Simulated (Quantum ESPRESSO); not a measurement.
# Which axis? Three views of ZnCu₂SnTe₄

ZnCu₂SnTe₄ (space group I4̄2m, No. 121), with a = 6.190 Å and c = 12.332 Å. This is the relaxed structure, by PBE in Quantum ESPRESSO.

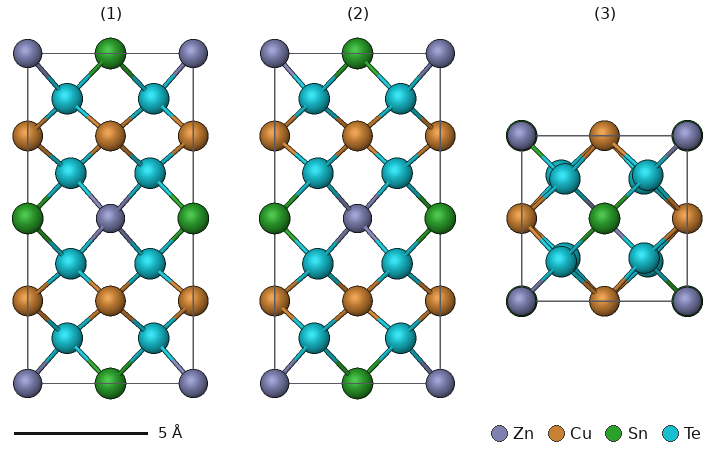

**Which panel looks down c?** Panel (3). Down c the outline of a tetragonal cell is a square, 6.19 Å on a side. The other two show rectangles of 6.19 by 12.33 Å.

Atoms that lie behind one another merge in such a view: the 31 balls drawn show at 23 places down a, 23 places down b and 17 places down c.

Whether ZnCu₂SnTe₄ takes this structure at room conditions isn't tested here.

The run (Quantum ESPRESSO's pw.x, cell relaxation, PBE, ZnCu2SnTe4, 8 atoms, k-mesh 6×6×6, cutoff 612.3 eV) took 27 min on 4 MPI ranks of Arm Neoverse V1, shared host.

[This study's Quantum ESPRESSO runs used version 7.5.]
